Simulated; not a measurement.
# Zone-centre vibrations of ZnInGaO₄

ZnInGaO₄ in the trigonal space group R3m; a = 3.278 Å and c = 25.485 Å. Zone-centre modes computed with LDA by linear response (a plane-wave cutoff of 420 eV and 9 × 9 × 9 k-points), at the computed lattice constants. Each line is drawn with a width of 10 cm⁻¹, chosen for the plot; the lines are those of transverse modes, and the longitudinal ones of polar modes lie higher.

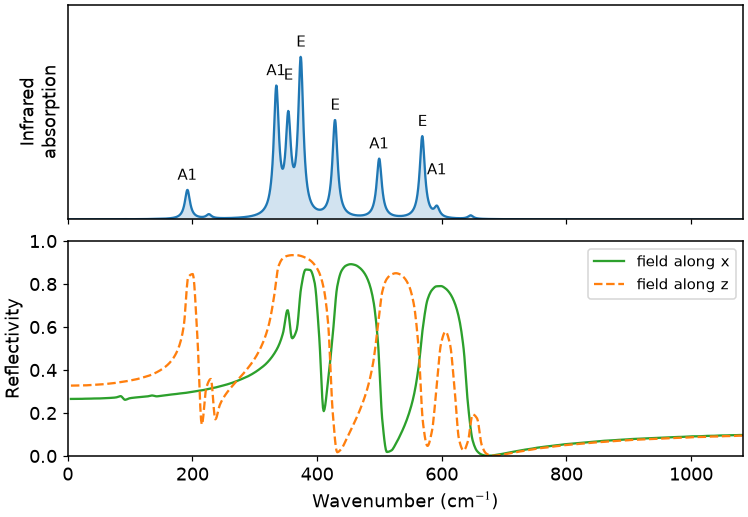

The primitive cell has seven atoms, so there are 18 optical modes at the zone centre; they fall on 12 frequencies. The strongest infrared line is the E one at 373.8 cm⁻¹. With the field along x more than 80 % of the light is reflected from about 375 to 395 cm⁻¹ and from about 435 to 485 cm⁻¹: reststrahlen bands. The reflectivity treats each mode as an oscillator whose damping is assumed to be 2 % of its frequency.

| frequency (cm⁻¹) | modes | symmetry | infrared (strongest = 100) |
| --- | --- | --- | --- |
| 88.7 | 2 | E | 0.1 |
| 136.0 | 2 | E | 0.1 |
| 191.9 | 1 | A1 | 19 |
| 226.3 | 1 | A1 | 2.6 |
| 334.5 | 1 | A1 | 81 |
| 353.7 | 2 | E | 59 |
| 373.8 | 2 | E | 100 |
| 428.7 | 2 | E | 63 |
| 499.6 | 1 | A1 | 39 |
| 568.7 | 2 | E | 53 |
| 592.2 | 1 | A1 | 6.4 |
| 646.2 | 1 | A1 | 2.3 |

The structure is taken as given: this run doesn't tell whether it is the form that the compound takes at room conditions.

Cost of the run (DFPT phonons, LDA, ZnInGaO4, 7 atoms, k-mesh 9×9×9, cutoff 420 eV): 8.6 min of wall time on 8 threads of Arm Neoverse V1, shared host.
